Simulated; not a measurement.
**CH3Ga: geometry relaxation**

CH3Ga, computed with RKS PBE0-D4/def2-TZVP.

Figures and captions count atoms from 1; the log counts them from 0 in places.

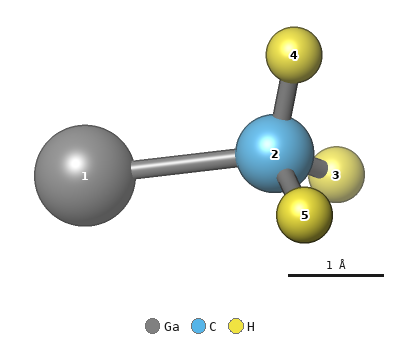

Fig. 1: The starting structure (ball-and-stick view, seen at a tilt; atoms are numbered from 1 in the order of the input). Sticks mark near contacts.

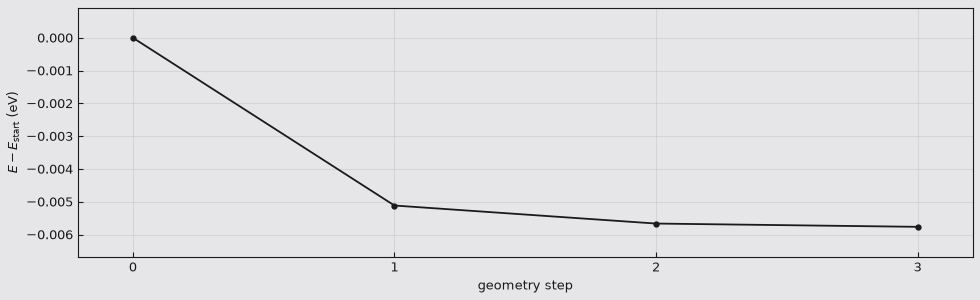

Fig. 2: Progress of the relaxation, step by step (the first geometry is step 0 here and step 1 in the log).

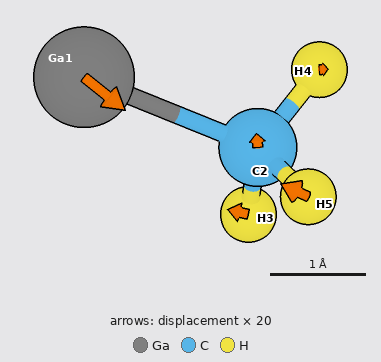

Fig. 3: The starting structure with the displacements as orange arrows, magnified 20 times (ball-and-stick view, seen at a tilt). The two geometries are laid on each other by the best rigid fit. The largest move after the best rigid fit is that of Ga1, 0.029 Å. Largest moves by element: Ga 0.029 Å, H 0.017 Å, C 0.008 Å. Distances before and after: Ga1–C2 2.065 → 2.035 Å. After 3 geometry steps the energy has fallen by 0.006 eV. The largest force component goes from 0.29 to 0.0017 eV/Å. (Atoms are counted from 1 in the order of the input.)

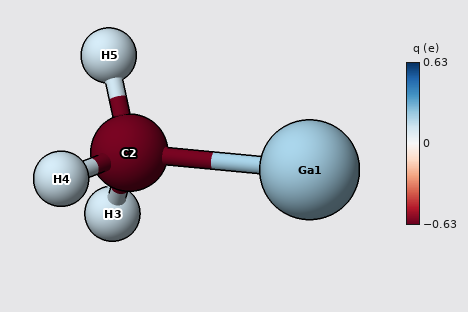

Fig. 4: Mulliken charges, as the colour of each atom (ball-and-stick view, seen at a tilt; atoms are numbered from 1 in the order of the input; Mulliken charges depend strongly on the basis). By element: Ga +0.22, C −0.60 and H +0.13 e.

These pictures come from the run below.

**Input file**
```yaml
crystal:
  periodic: [false, false, false]
  atoms:
    - {symbol: Ga, position_ang: [-1.173978, -1.526565, 0.023050]}
    - {symbol: C, position_ang: [-2.036199, 0.349774, 0.043304]}
    - {symbol: H, position_ang: [-3.074542, 0.327205, -0.301721]}
    - {symbol: H, position_ang: [-2.041684, 0.756987, 1.063955]}
    - {symbol: H, position_ang: [-1.495580, 1.065367, -0.590215]}
basis:
  gaussian: {orbitals: def2-TZVP}
hamiltonian: {xc: pbe0, dispersion: d4}
relax: {f_tol: 0.005, max_steps: 200}
```

Launched with:
```bash
dft run in.yaml --threads 8 --pin off --events-out ev --progress --plain --max-ram 19148MiB
```

**What the program printed**
```
Functional definition: PBE0
  name "PBE0"
  cite "Adamo & Barone, J. Chem. Phys. 110, 6158 (1999) doi:10.1063/1.478522"
  cite "Perdew, Burke & Ernzerhof, Phys. Rev. Lett. 77, 3865 (1996) doi:10.1103/PhysRevLett.77.3865"
  parent pbe
  parameter a = 0.25
  parameter kappa = 0.804
  parameter beta = 0.06672455060314922
  exchange = (1 - a)*pbe_x(kappa = kappa, mu = beta*pi^2/3) + a*exact_x
  correlation = pbe_c(beta = beta)
725 factors; their error is unknown
mean field evaluation 1: about -53447.7492 eV, gradient 5.7e1 eV
mean field evaluation 2: about -53439.0765 eV, gradient 7.4e1 eV
mean field evaluation 4: about -53455.2718 eV, gradient 2.4e0 eV
mean field evaluation 8: about -53455.4633 eV, gradient 3.1e-2 eV
mean field -53455.46330105 eV, -1964.4520428991 hartree, gradient 7.2e-5 eV, S^2 0.000000; 0 other end points of the search recorded, 0 dependent functions left out
the calculation of the forces begins
reference -53455.46332402 eV, -1964.4520437434 hartree; 20, 20 occupied and 77, 77 virtual orbitals, 725 factors
relax step   1: F+E_penalty+E_count = -53455.51959186 eV  Δ(F+E_penalty+E_count) = +0.000e0 eV  max|allowed force component| = 2.916e-1 eV/Å  Δτ_max = 0.0000 Å  (24 SCF iters, accepted)
these checks for a lower state are left out or cut short: starts, cluster_reference, orbital_swaps, neighbouring_geometries, increment
725 factors; their error is unknown
mean field evaluation 16: about -53455.2829 eV, gradient 2.8e-3 eV
mean field -53455.46834092 eV, -1964.4522281111 hartree, gradient 6.8e-6 eV, S^2 0.000000; 0 other end points of the search recorded, 0 dependent functions left out
the calculation of the forces begins
reference -53455.46836382 eV, -1964.4522289527 hartree; 20, 20 occupied and 77, 77 virtual orbitals, 725 factors
relax step   2: F+E_penalty+E_count = -53455.52470821 eV  Δ(F+E_penalty+E_count) = -5.116e-3 eV  max|allowed force component| = 9.720e-2 eV/Å  Δτ_max = 0.0203 Å  (30 SCF iters, accepted)
these checks for a lower state are left out or cut short: starts, cluster_reference, orbital_swaps, neighbouring_geometries, increment
725 factors; their error is unknown
mean field -53455.46885664 eV, -1964.4522470632 hartree, gradient 6.4e-6 eV, S^2 0.000000; 0 other end points of the search recorded, 0 dependent functions left out
the calculation of the forces begins
reference -53455.46887951 eV, -1964.4522479037 hartree; 20, 20 occupied and 77, 77 virtual orbitals, 725 factors
relax step   3: F+E_penalty+E_count = -53455.52525802 eV  Δ(F+E_penalty+E_count) = -5.498e-4 eV  max|allowed force component| = 5.568e-2 eV/Å  Δτ_max = 0.0077 Å  (30 SCF iters, accepted)
these checks for a lower state are left out or cut short: starts, cluster_reference, orbital_swaps, neighbouring_geometries, increment
725 factors; their error is unknown
mean field evaluation 32: about -53455.4690 eV, gradient 4.9e-5 eV
mean field -53455.46895842 eV, -1964.4522508039 hartree, gradient 2.7e-5 eV, S^2 0.000000; 0 other end points of the search recorded, 0 dependent functions left out
the calculation of the forces begins
reference -53455.46898129 eV, -1964.4522516443 hartree; 20, 20 occupied and 77, 77 virtual orbitals, 725 factors
relax step   4: F+E_penalty+E_count = -53455.52535826 eV  Δ(F+E_penalty+E_count) = -1.002e-4 eV  max|allowed force component| = 1.668e-3 eV/Å  Δτ_max = 0.0025 Å  (29 SCF iters, accepted)
725 factors; their error is unknown
mean field -53455.46895842 eV, -1964.4522508039 hartree, gradient 2.9e-5 eV, S^2 0.000000; 1 other end points of the search recorded, 0 dependent functions left out
the calculation of the forces begins
reference -53455.46898129 eV, -1964.4522516443 hartree; 20, 20 occupied and 77, 77 virtual orbitals, 725 factors
Total energy: -53455.52538113 eV, -1964.4543243000 hartree
Atom 0 at    -1.184750    -1.501328     0.014171 Å, force     0.000138    -0.000330    -0.000121 eV/Å
Atom 1 at    -2.034536     0.347107     0.050639 Å, force    -0.000776     0.001587     0.000429 eV/Å
Atom 2 at    -3.072226     0.315620    -0.302644 Å, force     0.001534     0.000115     0.000482 eV/Å
Atom 3 at    -2.042699     0.761658     1.065874 Å, force    -0.000082    -0.000432    -0.001668 eV/Å
Atom 4 at    -1.487773     1.049712    -0.589666 Å, force    -0.000813    -0.000940     0.000878 eV/Å
Dipole moment:    -0.035799     0.077866     0.001525 e Å
```

**Trajectory as extended XYZ (Å, eV, eV/Å), 4 frames, from step=1 to step=4**
```
5
Properties=species:S:1:pos:R:3:forces:R:3 step=1 energy=-53455.51959
Ga   -1.1740   -1.5266    0.0231   -0.1323   0.2916  -0.0124
C    -2.0362    0.3498    0.0433    0.1759  -0.1462   0.0681
H    -3.0745    0.3272   -0.3017   -0.0609  -0.0429  -0.0307
H    -2.0417    0.7570    1.0640    0.0122  -0.0323  -0.0462
H    -1.4956    1.0654   -0.5902    0.0051  -0.0702   0.0212
5
Properties=species:S:1:pos:R:3:forces:R:3 step=2 energy=-53455.52471
Ga   -1.1815   -1.5082    0.0186   -0.0447   0.0972  -0.0061
C    -2.0360    0.3493    0.0469    0.0677  -0.0735   0.0382
H    -3.0742    0.3190   -0.3026   -0.0123  -0.0025  -0.0086
H    -2.0409    0.7575    1.0659   -0.0029  -0.0047  -0.0302
H    -1.4894    1.0552   -0.5903   -0.0078  -0.0166   0.0067
5
Properties=species:S:1:pos:R:3:forces:R:3 step=3 energy=-53455.52526
Ga   -1.1843   -1.5021    0.0147    0.0048  -0.0110  -0.0013
C    -2.0334    0.3449    0.0505   -0.0310   0.0557  -0.0043
H    -3.0719    0.3175   -0.3025    0.0120  -0.0163   0.0040
H    -2.0431    0.7619    1.0651    0.0068  -0.0121  -0.0037
H    -1.4893    1.0506   -0.5894    0.0073  -0.0164   0.0053
5
Properties=species:S:1:pos:R:3:forces:R:3 step=4 energy=-53455.52536
Ga   -1.1847   -1.5013    0.0142    0.0001  -0.0003  -0.0001
C    -2.0345    0.3471    0.0506   -0.0008   0.0016   0.0004
H    -3.0722    0.3156   -0.3026    0.0015   0.0001   0.0005
H    -2.0427    0.7617    1.0659   -0.0001  -0.0004  -0.0017
H    -1.4878    1.0497   -0.5897   -0.0008  -0.0009   0.0009
```

**Summary**

```json
{"quantity": "outcome", "value": "converged"}
{"quantity": "total energy", "value": "−53455.5254 eV"}
{"quantity": "mean-field energy", "value": "−53455.4690 eV"}
{"quantity": "dispersion energy", "value": "−0.0564 eV"}
{"quantity": "SCF solution under orbital rotations", "value": "stable"}
{"quantity": "largest force (length of the vector) at the end", "value": "0.002 eV/Å"}
{"quantity": "dipole moment", "value": "0.41 D"}
{"quantity": "hardware", "value": "8 threads of Arm Neoverse V1, 23 GiB of memory available, shared host"}
{"quantity": "wall time", "value": "1.9 s (CPU time 12 s)"}
{"quantity": "peak memory", "value": "0.57 GiB"}
```
